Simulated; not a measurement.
# Monolayer ZrBr: surface electronic structure, part 2 of 3

Wanted: the bands by layer, the work function or ionisation potential, and valence spectra of monolayer ZrBr.

DFT, PBEsol, plane-wave PAW, default files, scalar-relativistic (the session's first sound run).

So far, work function, upper face (eV): step 3 (relaxing the atoms) 3.56.

## Step 4: Bands by layer (continued)

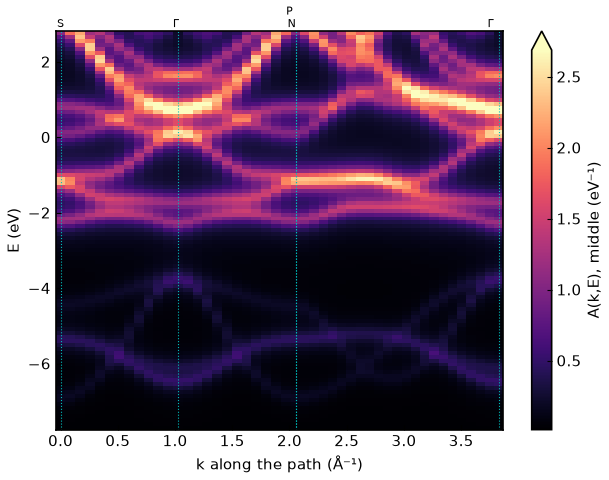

A(k,E), middle over k along the path and E. Zero: Fermi level.

Peaks of A(k,E) at the labelled points: for each region the eleven nearest the zero at most, each over 6 % of that point's highest, and the highest may be left out; weight and spread sum the levels within three half widths or 0.3 eV, so near peaks share levels. Peaks of the spectral function, the first 40 of 84 rows:

| point | weight on | E (eV) | A (1/eV) | weight near the peak | rms spread of levels (eV) |
| --- | --- | --- | --- | --- | --- |
| S | total | -6.9 | 3.267 | 2 | 0.001 |
| S | total | -5.36 | 3.381 | 2 | 0.015 |
| S | total | -4.44 | 3.202 | 2 | 0.049 |
| S | total | -2.18 | 1.779 | 1 | 0 |
| S | total | -1.16 | 3.264 | 2 | 0.031 |
| S | total | 0.1 | 1.847 | 1 | 0 |
| S | total | 0.8 | 1.819 | 1 | 0 |
| S | top | -6.9 | 1.541 | 0.947 | 0.001 |
| S | top | -5.36 | 1.456 | 0.86 | 0.015 |
| S | top | -4.44 | 1.502 | 0.949 | 0.049 |
| S | top | -2.2 | 0.281 | 0.152 | 0 |
| S | top | -1.16 | 0.398 | 0.234 | 0.03 |
| S | top | 0.1 | 0.404 | 0.226 | 0 |
| S | top | 0.8 | 0.322 | 0.172 | 0 |
| S | middle | -5.36 | 0.462 | 0.276 | 0.015 |
| S | middle | -2.18 | 1.211 | 0.692 | 0 |
| S | middle | -1.16 | 2.458 | 1.526 | 0.031 |
| S | middle | 0.1 | 1.033 | 0.544 | 0 |
| S | middle | 0.8 | 1.167 | 0.651 | 0 |
| Γ | total | -6.48 | 1.961 | 2 | 0.203 |
| Γ | total | -6.1 | 1.977 | 2 | 0.203 |
| Γ | total | -3.76 | 5.923 | 4 | 0.061 |
| Γ | total | -2.28 | 1.945 | 2 | 0.287 |
| Γ | total | -1.72 | 1.919 | 2 | 0.287 |
| Γ | total | 0.12 | 3.686 | 2 | 0.026 |
| Γ | total | 0.74 | 5.258 | 3 | 0.012 |
| Γ | total | 1.64 | 3.532 | 2 | 0.021 |
| Γ | total | 2.74 | 2.19 | 2 | 0.174 |
| Γ | top | -6.46 | 0.725 | 0.778 | 0.203 |
| Γ | top | -6.1 | 0.805 | 0.778 | 0.203 |
| Γ | top | -3.74 | 2.69 | 1.83 | 0.061 |
| Γ | top | -2.28 | 0.379 | 0.358 | 0.287 |
| Γ | top | -1.72 | 0.366 | 0.358 | 0.287 |
| Γ | top | 0.12 | 0.511 | 0.253 | 0.026 |
| Γ | top | 0.74 | 0.997 | 0.574 | 0.011 |
| Γ | top | 1.64 | 0.707 | 0.392 | 0.021 |
| Γ | top | 2.72 | 0.872 | 0.774 | 0.172 |
| Γ | middle | -6.48 | 0.507 | 0.439 | 0.196 |
| Γ | middle | -6.12 | 0.362 | 0.439 | 0.196 |
| Γ | middle | -3.76 | 0.538 | 0.335 | 0.06 |

The DOS has structure finer than the step of the table below, so its rows give means over 2 eV, whole bins alone (the curve runs from -29.8 to 2.73 eV). Peaks (eV: height): total -27.4: 22.0, -16.8: 8.11, -5.4: 8.98, 0.8: 7.69; Br 4p -6.5: 3.54, -5.4: 7.28, -4.5: 3.44, 0.8: 0.899; Zr 4d -2.0: 3.26, -1.1: 4.44, 0.8: 6.40, 2.2: 3.24; Zr 5s -17.2: 0.367, -5.5: 0.316, -2.0: 1.07, -1.1: 0.557; Zr 5p* -2.0: 0.190, -1.1: 0.387, 0.8: 0.265, 2.2: 0.243.

* holds the states left over by the projection beside any projected weight of its own. Table of DOS by E, zero at the Fermi level; means over each step; values in states/eV/cell:

| E (eV) | total | Br 4p | Zr 4d | Zr 5s | Zr 5p* | Br 4s | Zr 4p |
| --- | --- | --- | --- | --- | --- | --- | --- |
| -28 | 5.97 | 0.0275 | 0.0308 | 0.0231 | 0 | 0.0102 | 5.88 |
| -26 | 0.0287 | 7.8e-5 | 9.1e-5 | 5.5e-5 | 0 | 1.3e-5 | 0.0285 |
| -24 | 0 | 0 | 0 | 0 | 0 | 0 | 0 |
| -22 | 0 | 0 | 0 | 0 | 0 | 0 | 0 |
| -20 | 0 | 0 | 0 | 0 | 0 | 0 | 0 |
| -18 | 0.607 | 0.00334 | 0.0208 | 0.0651 | 0.00628 | 0.511 | 0 |
| -16 | 1.39 | 0.00528 | 0.0915 | 0.0427 | 0.0113 | 1.24 | 0 |
| -14 | 0 | 0 | 0 | 0 | 0 | 0 | 0 |
| -12 | 0 | 0 | 0 | 0 | 0 | 0 | 0 |
| -10 | 0 | 0 | 0 | 0 | 0 | 0 | 0 |
| -8 | 0.0199 | 0.0165 | 0.00202 | 0.00111 | 2.5e-4 | 1.3e-5 | 0 |
| -6 | 4.15 | 3.35 | 0.465 | 0.220 | 0.0511 | 0.0564 | 0 |
| -4 | 1.83 | 1.54 | 0.249 | 0.0203 | 0.0169 | 0.00468 | 0 |
| -2 | 2.50 | 0.254 | 1.78 | 0.343 | 0.113 | 0.0131 | 0 |
| 0 | 2.48 | 0.203 | 2.12 | 0.0483 | 0.0871 | 0.0151 | 0 |

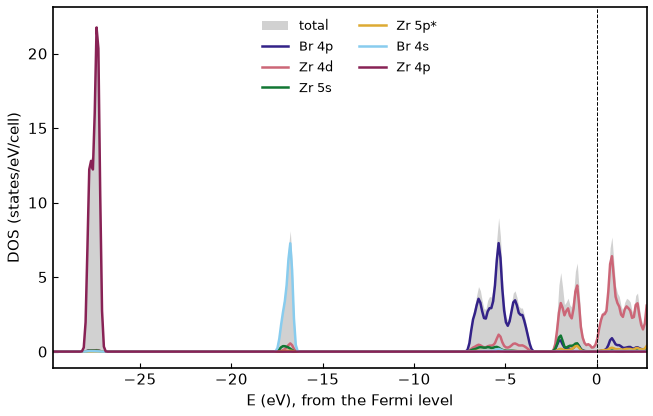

DOS, plotted against E.

Simulated valence spectra by photon energy, shown to 13 eV, since a deeper line would dwarf them at some energies; the 100 % can be that line's tail at the edge; this run's widths, added to any smearing of the DOS itself: Gaussian 0.2 eV, Lorentzian 0.1 eV plus 0.05 an eV of depth. Intensity against binding energy, zero at the Fermi level; values in % of the maximum within 13 eV:

| binding energy (eV) | 150 eV | 1486.7 eV | 5950 eV |
| --- | --- | --- | --- |
| -1 | 1.18 | 0.929 | 0.858 |
| 0 | 8.86 | 4.74 | 2.52 |
| 1 | 87.0 | 45.8 | 24.8 |
| 2 | 75.6 | 43.4 | 29.4 |
| 3 | 5.97 | 5.17 | 4.75 |
| 4 | 41.8 | 43.2 | 41.1 |
| 5 | 63.9 | 66.9 | 66.0 |
| 6 | 57.9 | 61.3 | 62.1 |
| 7 | 21.1 | 22.5 | 22.5 |
| 8 | 3.31 | 3.57 | 3.87 |
| 9 | 1.78 | 1.97 | 2.35 |
| 10 | 1.38 | 1.56 | 2.05 |
| 11 | 1.30 | 1.49 | 2.14 |
| 12 | 1.43 | 1.63 | 2.54 |

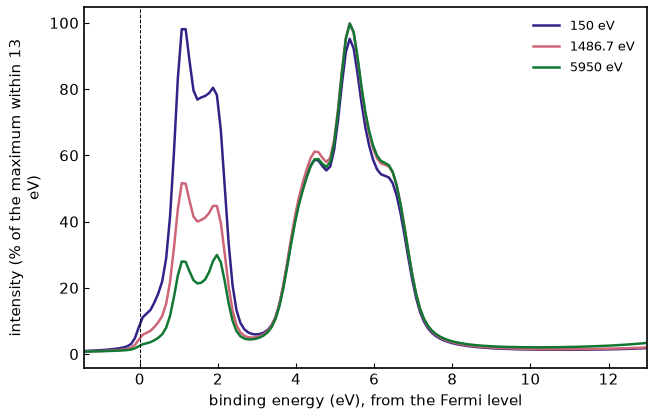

Intensity against binding energy.

Maxima picked by a test of local sharpness, so broad peaks and shoulders can be missing; peaks within 0.45 eV of a curve's cut are left out. Valence peaks, by row:

| photon energy (eV) | binding energy (eV) | height (% of the maximum within 13 eV) | main shell | its share (%) |
| --- | --- | --- | --- | --- |
| 150 | 27.45 | 157.3 | Zr 4p | 99.01 |
| 150 | 16.85 | 65.34 | Br 4s | 91.61 |
| 150 | 5.4 | 95.29 | Br 4p | 76.35 |
| 150 | 4.5 | 58.86 | Br 4p | 77.16 |
| 150 | 1.9 | 80.64 | Zr 4d | 84.57 |
| 150 | 1.1 | 100 | Zr 4d | 89.87 |
| 1487 | 27.45 | 254 | Zr 4p | 99.51 |
| 1487 | 16.85 | 62.06 | Br 4s | 93.62 |
| 1487 | 5.4 | 100 | Br 4p | 87.38 |
| 1487 | 4.5 | 61.36 | Br 4p | 88.9 |
| 1487 | 1.95 | 45.3 | Zr 4d | 67.12 |
| 1487 | 1.1 | 52.57 | Zr 4d | 78.2 |
| 5950 | 27.45 | 316.3 | Zr 4p | 99.5 |
| 5950 | 16.85 | 132.8 | Br 4s | 97.06 |
| 5950 | 5.4 | 100 | Br 4p | 88.22 |
| 5950 | 4.5 | 59.07 | Br 4p | 93.24 |
| 5950 | 2 | 29.95 | Br 4p | 36.28 |
| 5950 | 1.1 | 28.5 | Zr 4d | 44.91 |

The planar mean, electrostatic potential oscillates, so the rows of the table below give means over windows of 2 Å about each position, cut where the curve ends. Its maxima inside the range that stand out by 2 % of the span (Å: eV): 8.5: -4.45, 10.6: -1.04, 12.6: -4.45. Its minima: 7.6: -12.9, 9.4: -15.0, 11.7: -15.0, 13.5: -12.9.

From the Fermi level. Table of planar mean, electrostatic potential by z; means over each step:

| z (Å) | planar mean, electrostatic potential (eV) |
| --- | --- |
| 0 | 3.56 |
| 2 | 3.56 |
| 4 | 3.56 |
| 6 | 2.17 |
| 8 | -8.81 |
| 10 | -7.67 |
| 12 | -9.62 |
| 14 | -5.49 |
| 16 | 3.48 |
| 18 | 3.56 |
| 20 | 3.56 |

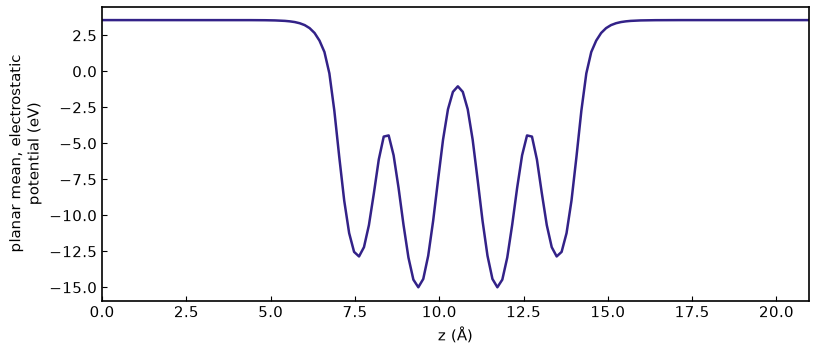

Planar mean, electrostatic potential against z.

The intensity has structure finer than the step of the table below, so its rows give means over 2.5 eV, whole bins alone (the curve runs from -29.8 to 1.43 eV). Peaks (eV: height): Br K-beta valence -5.38: 100.0; Br K-beta valence, E along x -4.97: 92.8; Br K-beta valence, E along y -4.97: 93.0; Br K-beta valence, E along z -5.47: 118; Br L3-N1 -16.88: 100.0.

Shapes are the site's partial DOS without matrix elements, which overweights lines from ligand s bands. The intensity by emission energy less the core level's binding energy, zero at the Fermi level; means over each step; values in % of the unpolarised maximum:

| emission energy less the core level's binding energy (eV) | Br K-beta valence | Br K-beta valence, E along x | Br K-beta valence, E along y | Br K-beta valence, E along z | Br L3-N1 | Zr L-beta2 |
| --- | --- | --- | --- | --- | --- | --- |
| -27.5 | 0.971 | 0.916 | 0.917 | 1.08 | 1.25 | 1.04 |
| -25.0 | 0.873 | 0.851 | 0.851 | 0.918 | 1.61 | 0.604 |
| -22.5 | 0.956 | 0.951 | 0.951 | 0.966 | 3.21 | 0.569 |
| -20.0 | 1.27 | 1.28 | 1.28 | 1.26 | 10.8 | 1.04 |
| -17.5 | 1.91 | 1.95 | 1.95 | 1.83 | 67.1 | 3.56 |
| -15.0 | 2.87 | 2.89 | 2.89 | 2.82 | 28.5 | 2.37 |
| -12.5 | 5.14 | 5.16 | 5.16 | 5.09 | 5.30 | 1.65 |
| -10.0 | 12.5 | 12.6 | 12.6 | 12.1 | 2.23 | 2.88 |
| -7.5 | 48.5 | 48.6 | 48.6 | 48.2 | 2.08 | 11.1 |
| -5.0 | 89.5 | 86.9 | 87.0 | 94.5 | 3.39 | 28.1 |
| -2.5 | 36.7 | 38.9 | 38.8 | 32.4 | 1.38 | 61.2 |
| 0.0 | 12.6 | 12.6 | 12.5 | 12.7 | 0.842 | 46.2 |

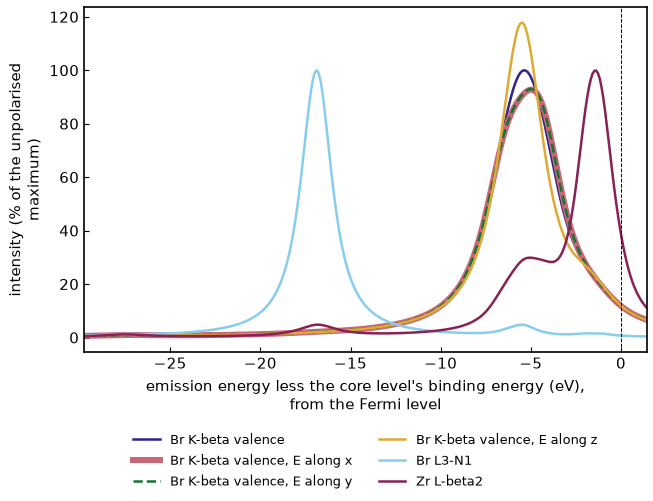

Intensity, plotted against emission energy less the core level's binding energy.

Sums over each group's atoms; left-over states aren't shared out by site. Site centres, by row:

| group | element | shell | occupied states | centre of occupied part (eV) | centre up to the window's top (eV) |
| --- | --- | --- | --- | --- | --- |
| layer 1 | Br | 4s | 1.84 | -16.44 | -16.02 |
| layer 1 | Br | 4p | 5.238 | -5.302 | -4.823 |
| layer 2 | Zr | 5s | 0.7453 | -6.047 | -5.39 |
| layer 2 | Zr | 4p | 5.907 | -27.48 | -27.48 |
| layer 2 | Zr | 4d | 3.051 | -3.151 | -0.593 |
| layer 3 | Zr | 5s | 0.7453 | -6.047 | -5.39 |
| layer 3 | Zr | 4p | 5.907 | -27.48 | -27.48 |
| layer 3 | Zr | 4d | 3.051 | -3.151 | -0.593 |
| other layers | Br | 4s | 1.84 | -16.44 | -16.02 |
| other layers | Br | 4p | 5.238 | -5.302 | -4.823 |

The spectra weight each projected shell by its atomic cross section (Dirac–Hartree–Slater) and angular factor, for unpolarised light with the analyser at 54.7° from the beam. Broadening, on top of any smearing of the DOS itself: a Gaussian of 0.2 eV and a Lorentzian of 0.1 eV plus 0.05 times the binding energy (full widths), Fermi edge at 77 K. Each atom is damped by exp[−depth/(λ cos θ)], θ = 0° from the normal, λ from the universal curve. Curves are cut 10 eV under the photon energy, above any shell that the free atom's threshold puts out of reach, or at the lower edge of the window: 29.8 eV at 150 eV, 29.8 eV at 1486.7 eV and 29.8 eV at 5950 eV. A star in tables and legends marks shells that hold the states left over by the projection (0.8 % of the filled ones), a stand-in for orbitals that the files don't project on. Dipole terms alone, which is rough above 3 keV; no background, satellites or final-state effects.

Share of each shell in the spectrum's area (%), by photon energy:

| shell | 150 eV | 1486.7 eV | 5950 eV |
| --- | --- | --- | --- |
| Br 4s | 13.2 | 10.7 | 19.3 |
| Br 4p | 21.3 | 21.4 | 17.5 |
| Zr 4p | 43.5 | 59.1 | 59.6 |
| Zr 4d | 20.9 | 8.0 | 2.0 |

Regions along c: top from 12.1 to 17.6 Å, middle from 9.0 to 12.1 Å.

States with weight above 0.08 nearest the zero at S of the zone, within the window kept, -6.9 to 2.8 eV (levels that the program groups as degenerate share a row):

| E (eV) | weight, total | weight, top | weight, middle |
| --- | --- | --- | --- |
| -6.89 | 1.00 | 0.47 | 0.05 |
| -5.37 | 1.00 | 0.43 | 0.14 |
| -5.34 | 1.00 | 0.43 | 0.14 |
| -4.48 | 1.00 | 0.47 | 0.06 |
| -4.38 | 1.00 | 0.48 | 0.04 |
| -2.19 | 1.00 | 0.15 | 0.69 |
| -1.19 | 1.00 | 0.10 | 0.80 |
| -1.13 | 1.00 | 0.13 | 0.73 |
| 0.11 | 1.00 | 0.23 | 0.54 |
| 0.81 | 1.00 | 0.17 | 0.65 |

States with weight above 0.08 nearest the zero at Γ of the zone, within the window kept, -6.9 to 2.8 eV (levels that the program groups as degenerate share a row):

| E (eV) | weight, total | weight, top | weight, middle |
| --- | --- | --- | --- |
| -2.28 | 1.00 | 0.18 | 0.65 |
| -1.71 | 1.00 | 0.18 | 0.63 |
| 0.08 | 1.00 | 0.13 | 0.74 |
| 0.13 | 1.00 | 0.13 | 0.74 |
| 0.73 | 1.00 | 0.17 | 0.66 |
| 0.74 | 1.00 | 0.22 | 0.56 |
| 0.76 | 1.00 | 0.18 | 0.63 |
| 1.62 | 1.00 | 0.20 | 0.60 |
| 1.66 | 1.00 | 0.20 | 0.60 |
| 2.71 | 1.00 | 0.44 | 0.07 |

States with weight above 0.08 nearest the zero at N of the zone, within the window kept, -6.9 to 2.8 eV (levels that the program groups as degenerate share a row):

| E (eV) | weight, total | weight, top | weight, middle |
| --- | --- | --- | --- |
| -6.89 | 1.00 | 0.47 | 0.05 |
| -5.37 | 1.00 | 0.43 | 0.14 |
| -5.33 | 1.00 | 0.43 | 0.14 |
| -4.52 | 1.00 | 0.47 | 0.06 |
| -4.42 | 1.00 | 0.48 | 0.04 |
| -2.19 | 1.00 | 0.15 | 0.69 |
| -1.18 | 1.00 | 0.10 | 0.80 |
| -1.11 | 1.00 | 0.14 | 0.73 |
| 0.11 | 1.00 | 0.23 | 0.54 |
| 0.78 | 1.00 | 0.17 | 0.65 |

States with weight above 0.08 nearest the zero at P of the zone, within the window kept, -6.9 to 2.8 eV (levels that the program groups as degenerate share a row):

| E (eV) | weight, total | weight, top | weight, middle |
| --- | --- | --- | --- |
| -6.89 | 1.00 | 0.47 | 0.05 |
| -5.37 | 1.00 | 0.43 | 0.14 |
| -5.33 | 1.00 | 0.43 | 0.14 |
| -4.52 | 1.00 | 0.47 | 0.06 |
| -4.42 | 1.00 | 0.48 | 0.04 |
| -2.19 | 1.00 | 0.15 | 0.69 |
| -1.18 | 1.00 | 0.10 | 0.80 |
| -1.11 | 1.00 | 0.14 | 0.73 |
| 0.11 | 1.00 | 0.23 | 0.54 |
| 0.78 | 1.00 | 0.17 | 0.65 |

The largest force component on a free atom is 0.076 eV/Å. The relaxation held a dispersion term that this run leaves out, so the two needn't agree; the term doesn't enter the levels. At the Fermi level the DOS is 0.80 states/eV a cell, and on the broadened curves Zr 4d holds 94 % of the total there.

## Step 5: With spin–orbit coupling

This step: DFT, PBEsol, plane-wave PAW, default files, with spin-orbit coupling.

Spin–orbit coupling splits and shifts levels of heavy atoms, so the bands are solved again with spinors.

Input file input.yaml:

```yaml
crystal:
  lattice:
    - [3.5312090017, 2.0e-10, 0.0]
    - [1.753472493, 3.0650891064, 0.0]
    - [0.0, 0.0, 21.1012299776]
  atoms:
    - { symbol: Br, position: [0.7797404019, 0.7797404019, 0.6415518987] }
    - { symbol: Zr, position: [0.445805338, 0.445805338, 0.5545199399] }
    - { symbol: Zr, position: [0.111757128, 0.111757128, 0.4454800601] }
    - { symbol: Br, position: [0.7778220641, 0.7778220641, 0.3584481013] }
kpoints:
  mp_grid: { grid: [12, 12, 1] }
  band_path:
    path:
      - [[0.5, 0.0, 0.0], [0.0, 0.0, 0.0], [0.5, 0.5, 0.0]]
      - [[0.5, -0.5, 0.0], [0.0, 0.0, 0.0]]
    npoints: 20
scf:
  occupations: { method: fermi_dirac, width: 0.05 }
  n_extra_bands: 16
hamiltonian:
  xc: pbesol
  pseudopotentials: { kind: paw_fr }
output:
  forces: true
  write_potential: true
  volumetric_format: []
  fatbands: true
magnetization:
  noncollinear: true
  spin_orbit: true
```

Launch:

```console
$ dft run input.yaml --threads 2 --pin off --max-ram 4096MiB --backend cpu --events-out ev --progress --plain --runs-dir out
```

Numbers of over 12 decimals in the logs are rounded to 6 here.

The log of the run:

```text
[...]
non-collinear run that drives no moment, with spin-orbit: no starting moment large enough to seed its density (crystal.atoms[].spin), no starting occupations that ask for one, no magnetisation constraint and no magnetic field, so the semilocal B_xc is pinned to zero
Crystal: 4 atoms, lattice volume = 228.389 Å³
Basis set: ecut = 420 eV, 4433 PW (Γ), exchange–correlation on 48×48×288 points (8 copies of the dense FFT grid, shifted against one another)
Bands: 54, of which v1, the nominal top of the filled ones, is band 38 counted from 1 (37 counted from 0)
Symmetry: 4 space group operations + 4 with time reversal
[...]
k-points: 43 of 144
Projection manifold: j_resolved (fully-relativistic pseudo-atomic orbitals)
[...]
SCF iter   1: F=—  HF=-13738.222966 eV  |F-HF|=—  |Δ(HF+E_count)|=         —  Δρ=2.16e-2  dr2=8.01e0  dr2_m=0.00e0 (ungated)  ethr=3.10e-3  |M|=0.00e0 ∫|m|=0.00e0 μB  |m|>n=0.0e0 m-floor=0.0e0 τ_xc=0.0e0  β_m=1.00  ⟨swp⟩=8.2  Hψ=6463  notcnv=0  defer=44
[...]
spin=Noncollinear: LDOS preconditioning applied to the charge; magnetization (m_x, m_y, m_z) channels mix plain (no charge-response kernel on spin).
SCF iter   2: F=—  HF=-13748.395882 eV  |F-HF|=—  |Δ(HF+E_count)|=    1.02e1  Δρ=6.08e-2  dr2=3.23e2  dr2_m=0.00e0 (ungated)  ethr=3.10e-3  |M|=0.00e0 ∫|m|=0.00e0 μB  |m|>n=0.0e0 m-floor=0.0e0 τ_xc=0.0e0  β_m=0.30  ⟨swp⟩=12.2  Hψ=7455  notcnv=0  defer=260  recentre
[...]
SCF iter  11: F=-13736.743217 eV  HF=-13736.743217 eV  |F-HF|=6.24e-9  |Δ(HF+E_count)|=   7.11e-8  Δρ=3.72e-6  dr2=4.82e-8  dr2_m=0.00e0 (ungated)  ethr=2.63e-10  |M|=0.00e0 ∫|m|=0.00e0 μB  |m|>n=0.0e0 m-floor=0.0e0 τ_xc=0.0e0  ⟨swp⟩=23.6  Hψ=12605  notcnv=0
SCF 1 converged in 11 iterations: F = -13736.743217 eV  dr2 = 4.82e-8
[...]
SCF converged after 11 iterations
Magnetization: |M| = 0.0000 μB,  M = (+0.0000, +0.0000, +0.0000) μB
Absolute magnetization: 0.0000 μB (∫|m|)
  site 0: m = (+0.0000, +0.0000, +0.0000) μB, |m| = 0.0000 μB  (R = 1.13 Å)
  site 1: m = (+0.0000, +0.0000, +0.0000) μB, |m| = 0.0000 μB  (R = 1.13 Å)
  site 2: m = (+0.0000, +0.0000, +0.0000) μB, |m| = 0.0000 μB  (R = 1.13 Å)
  site 3: m = (+0.0000, +0.0000, +0.0000) μB, |m| = 0.0000 μB  (R = 1.13 Å)
Free energy (F): -13736.743217 eV
[...]
Internal energy: -13736.737535 eV  (E = F + TS)
E sigma→0 (E₀):  -13736.740376 eV
Entropy (-TS):   -0.005682 eV (-1.420 meV/atom)
Fermi energy:    2.480791 eV
[...]
--- Forces (eV/Å), atoms counted from 1 ---
  atom   1  Br     0.00047667     0.00027646     0.07765034
  atom   2  Zr    -0.00075791    -0.00043958     0.04000627
  atom   3  Zr     0.00075791     0.00043958    -0.04000627
  atom   4  Br    -0.00047667    -0.00027646    -0.07765034
  max |Σ_I F_I| component: 1.39e-17 eV/Å
--- Band table (eV; the first three rows and the last of 43) ---
  k-point 0: bands = [... 34 lower, 0.7759, 0.7759, 2.5572, 2.5572, 2.6229, 2.6229, 3.1726, 3.1726, ... 12 higher]
  k-point 1: bands = [... 34 lower, 0.7997, 0.7997, 2.3615, 2.3615, 2.6118, 2.6118, 3.1990, 3.1990, ... 12 higher]
  k-point 2: bands = [... 34 lower, 0.8312, 0.8312, 1.9683, 1.9683, 2.7073, 2.7073, 3.1892, 3.1892, ... 12 higher]
  k-point 42: bands = [... 34 lower, 1.2975, 1.2975, 1.3668, 1.3668, 2.5906, 2.5906, 3.2695, 3.2695, ... 12 higher]
```

It took 3.6 min on 2 threads of Arm Neoverse V2, shared host; peak memory 1.3 GiB; 7.3 min of CPU time.

This step gave:

- free energy: -13736.7432 eV
- energy at zero smearing: -13736.7404 eV
- smearing term TS: 0.005682 eV
- Fermi energy: 2.481 eV
- work function, upper face: 3.551 eV
- work function, lower face: 3.551 eV

Electronic bands along the path, in eV, zero at the Fermi level; # counts the bands kept:

| point | #13 | #14 | #15 | #16 | #17 | #18 | #19 | #20 |
| --- | --- | --- | --- | --- | --- | --- | --- | --- |
| S | -1.13 | -1.13 | 0.10 | 0.10 | 0.82 | 0.82 | 3.02 | 3.02 |
| Γ | 0.08 | 0.08 | 0.14 | 0.14 | 0.69 | 0.69 | 0.76 | 0.76 |
| N | -1.11 | -1.11 | 0.11 | 0.11 | 0.79 | 0.79 | 3.03 | 3.03 |
| jump to P | -1.11 | -1.11 | 0.11 | 0.11 | 0.79 | 0.79 | 3.03 | 3.03 |
| Γ | 0.08 | 0.08 | 0.14 | 0.14 | 0.69 | 0.69 | 0.76 | 0.76 |

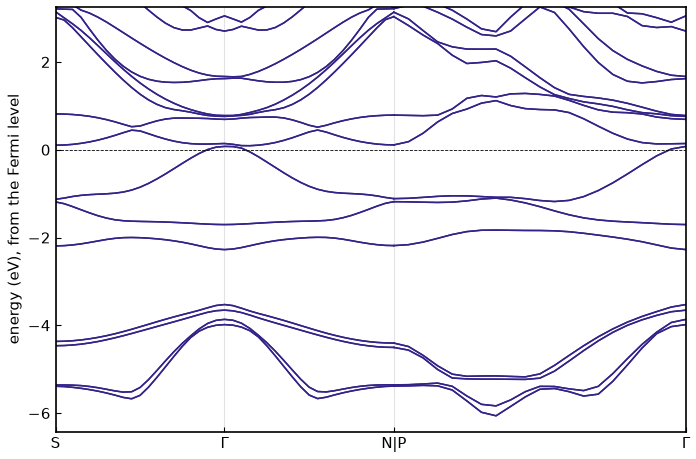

Electronic bands along the path.

The two runs compared:

| quantity | this run | base run | difference |
| --- | --- | --- | --- |
| work function, upper face (eV) | 3.5513 | 3.5579 | -0.00660 |
| work function, lower face (eV) | 3.5513 | 3.5579 | -0.00660 |

Of the bands kept, 2 cross the Fermi level on this path (spinor bands, one electron each).

(Part 2 of 3 ends here.)

[Logs are printed without paths, hosts, clocks, repeated set-up lines and the standing remarks that a program may print on its own settings, such as how far it seeks lower states.]

[Hosts, paths, dates, database ids (printed as entryN), source tags and the programs' standing remarks are cut or masked in the printed files.]

[Maps of the electrostatic potential energy from the program leave out the sawtooth potential of an applied field or a dipole correction, so their vacuum need not be flat; work functions include it.]
